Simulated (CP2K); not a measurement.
**C4H6 (methylenecyclopropane): PM3**

Aim: the energy change on altering one bond length of C4H6 (methylenecyclopropane) at PM3, from 2 runs. 

Program for the calculation: CP2K 2026.2.

**The experiment to reproduce.**

NIST CCCBDB quotes, for the gas: dipole moment 0.4 D.

The results are compared with them further down.

## Step 1: The structure to begin with

C4H6 has 10 atoms, charge 0, and is taken as a singlet. SMILES: `C=C1CC1`. Geometry: relaxed at PBE0-D4/def2-TZVP.

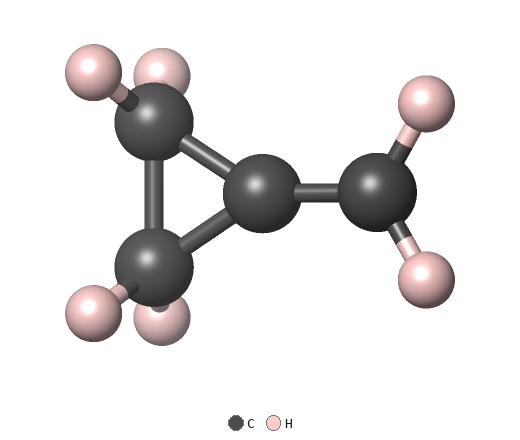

The structure, seen from a chosen angle (carbon dark grey, hydrogen pink).

## Step 2: The energy at PM3

The input, calc.inp:

```
&GLOBAL
    PROJECT_NAME calc
    RUN_TYPE ENERGY
    PRINT_LEVEL MEDIUM
&END

&FORCE_EVAL
    METHOD Quickstep
    &DFT
        CHARGE 0
        MULTIPLICITY 1
        &QS
            METHOD PM3
            EPS_DEFAULT 1.0E-10
            &SE
                &COULOMB
                    CUTOFF [angstrom] 50
                    RC_RANGE [angstrom] 0
                &END
                &EXCHANGE
                    CUTOFF [angstrom] 50
                    RC_RANGE [angstrom] 0
                &END
            &END
        &END
        &POISSON
            PERIODIC NONE
            POISSON_SOLVER ANALYTIC
        &END
        &SCF
            SCF_GUESS ATOMIC
            EPS_SCF 1.0E-07
            MAX_SCF 30
            &OT ON
                MINIMIZER DIIS
                PRECONDITIONER FULL_ALL
            &END
            &OUTER_SCF
                EPS_SCF 1.0E-07
                MAX_SCF 10
            &END
        &END
        &PRINT
            &MOMENTS
                PERIODIC F
                REFERENCE COM
                MAX_MOMENT 1
            &END
            &MO_CUBES
                NLUMO 5
                NHOMO -1
                WRITE_CUBE F
            &END
            &HIRSHFELD OFF
            &END
        &END
    &END
    &SUBSYS
        &CELL
            ABC [angstrom] 11.4 11.7 11.5
            PERIODIC NONE
        &END
        &COORD
            UNIT bohr
            C     -2.3556381     1.4159907    -1.5633515
            C     -0.5049348     0.3040569    -0.3350862
            C      1.0577364    -1.9360811     0.0273632
            C      1.4287274     0.4416290     1.6227645
            H     -3.3722541     0.4481297    -3.0573501
            H     -2.9233874     3.3353666    -1.1207021
            H      0.2308111    -3.5768358     0.9384758
            H      2.4878622    -2.3767652    -1.3750025
            H      3.1040452     1.5722143     1.2746770
            H      0.8470508     0.3722760     3.5881931
        &END
        &TOPOLOGY
            &CENTER_COORDINATES
            &END
        &END
    &END
&END
```

Run with:

```sh
$ OMP_NUM_THREADS=1 cp2k.psmp calc.inp > calc.out
```

What it wrote:

```text
CP2K| version string:                                       CP2K version 2026.2
[...]
 GLOBAL| Method name                                                        CP2K
[...]
 GLOBAL| Run type                                                         ENERGY
[...]
                             - Atoms:                                         10
[...]
                             - Spherical basis functions:                     22
[...]
 Number of electrons:                                                         22
[...]
     1 OT DIIS     0.15E+00    0.0     0.36584880       -15.8114315009 -1.58E+01
[...]
     8 OT DIIS     0.15E+00    0.0     0.00000008       -20.7483208849 -1.18E-11
  *** SCF run converged in     8 steps ***
  Core-core repulsion energy [eV]:                           1336.58990397109142
  Core Hamiltonian energy [eV]:                              -841.54394488252444
  Two-electron integral energy [eV]:                        -2119.27296613401904
  Electronic energy [eV]:                                   -1901.18042794953385
  Total energy [eV]:                                         -564.59052397844255
  Atomic reference energy [eV]:                               566.55769702578766
  Heat of formation [kcal/mol]:                                45.36409174611231
[...]
 SE_DIPOLE| Moment [Debye]         -0.10248750       0.06176634      -0.06820625
 SE_DIPOLE| Derivative [a.u.]       0.00000000       0.00000000       0.00000000
 *** WARNING in qs_scf_post_se.F:140 :: Printing of MO cube files not ***
 *** implemented for Semi-Empirical method.                           ***
 ENERGY| Total FORCE_EVAL ( QS ) energy [hartree]            -20.748320884915614
[...]
```

It took 0.42 s on 1 thread of Arm Neoverse V2, shared host.

## Step 3: The distorted shape, same level

The input, gas.inp:

```
&GLOBAL
   PROJECT gas
   RUN_TYPE ENERGY
   PRINT_LEVEL MEDIUM
&END GLOBAL
&FORCE_EVAL
   METHOD QS
   &DFT
      &QS
         METHOD PM3
         EPS_DEFAULT 1.0E-10
         &SE
            &COULOMB
               CUTOFF [angstrom] 50
               RC_RANGE [angstrom] 0
            &END COULOMB
            &EXCHANGE
               CUTOFF [angstrom] 50
               RC_RANGE [angstrom] 0
            &END EXCHANGE
         &END SE
      &END QS
      &POISSON
         PERIODIC NONE
         POISSON_SOLVER ANALYTIC
      &END POISSON
      &SCF
         SCF_GUESS ATOMIC
         EPS_SCF 1.0E-07
         MAX_SCF 30
         &OT
            MINIMIZER DIIS
            PRECONDITIONER FULL_ALL
         &END OT
         &OUTER_SCF
            EPS_SCF 1.0E-07
            MAX_SCF 10
         &END OUTER_SCF
      &END SCF
      &PRINT
         &MOMENTS
            PERIODIC F
            REFERENCE COM
            MAX_MOMENT 1
         &END MOMENTS
         &MO_CUBES
            NLUMO 5
            NHOMO -1
            WRITE_CUBE F
         &END MO_CUBES
         &HIRSHFELD OFF
         &END HIRSHFELD
      &END PRINT
   &END DFT
   &SUBSYS
      &CELL
         ABC 11.4 11.9 11.5
         PERIODIC NONE
      &END CELL
      &COORD
         UNIT bohr
         C     -2.1075945     1.9081472    -1.8366475
         C     -0.2568913     0.7962134    -0.6083822
         C      1.3057800    -1.4439246    -0.2459327
         C      1.6767710     0.9337855     1.3494685
         H     -3.1242105     0.9402861    -3.3306461
         H     -2.6753439     3.8275231    -1.3939980
         H      0.2308111    -3.5768358     0.9384758
         H      2.7359058    -1.8846087    -1.6482985
         H      3.3520888     2.0643708     1.0013810
         H      1.0950944     0.8644325     3.3148971
      &END COORD
      &TOPOLOGY
         &CENTER_COORDINATES
         &END CENTER_COORDINATES
      &END TOPOLOGY
   &END SUBSYS
&END FORCE_EVAL
```

Run with:

```sh
$ OMP_NUM_THREADS=1 cp2k.psmp -i gas.inp -o gas.out
```

What it wrote:

```text
CP2K| version string:                                       CP2K version 2026.2
[...]
 GLOBAL| Method name                                                        CP2K
[...]
 GLOBAL| Run type                                                         ENERGY
[...]
                             - Atoms:                                         10
[...]
                             - Spherical basis functions:                     22
[...]
 Number of electrons:                                                         22
[...]
     1 OT DIIS     0.15E+00    0.0     0.36067549       -15.8565040002 -1.59E+01
[...]
     9 OT DIIS     0.15E+00    0.0     0.00000006       -20.7128192957 -5.93E-12
  *** SCF run converged in     9 steps ***
  Core-core repulsion energy [eV]:                           1322.57848239106511
  Core Hamiltonian energy [eV]:                              -839.21439738956337
  Two-electron integral energy [eV]:                        -2093.97712321767904
  Electronic energy [eV]:                                   -1886.20295899840312
  Total energy [eV]:                                         -563.62447660733778
  Atomic reference energy [eV]:                               566.55769702578766
  Heat of formation [kcal/mol]:                                67.64167512040275
[...]
 SE_DIPOLE| Moment [Debye]         -0.08840123       0.11041209      -0.08033821
 SE_DIPOLE| Derivative [a.u.]       0.00000000       0.00000000       0.00000000
 *** WARNING in qs_scf_post_se.F:140 :: Printing of MO cube files not ***
 *** implemented for Semi-Empirical method.                           ***
 ENERGY| Total FORCE_EVAL ( QS ) energy [hartree]            -20.712819295720546
[...]
```

Wall time 0.42 s (1 thread of Arm Neoverse V2, shared host).

## Step 4: Results

Level: PM3.

| quantity | value |
| --- | --- |
| first shape: total energy | -20.74832 Eh |
| first shape: dipole moment | 0.14 D |
| first shape: heat of formation | 45.4 kcal/mol |
| distorted shape: total energy | -20.71282 Eh |
| distorted shape: dipole moment | 0.16 D |
| distorted shape: heat of formation | 67.6 kcal/mol |
| energy change with the C3–H7 bond stretched from 1.085 to 1.411 Å | 0.966 eV |

**Reading.** With the C3–H7 bond stretched from 1.085 to 1.411 Å the energy rises by 0.97 eV (22.3 kcal/mol). The first shape isn't relaxed at this level, so the change isn't measured from a minimum. The measured dipole moment is 0.40 D (NIST CCCBDB); the computed value is 0.26 D (66 %) too low.
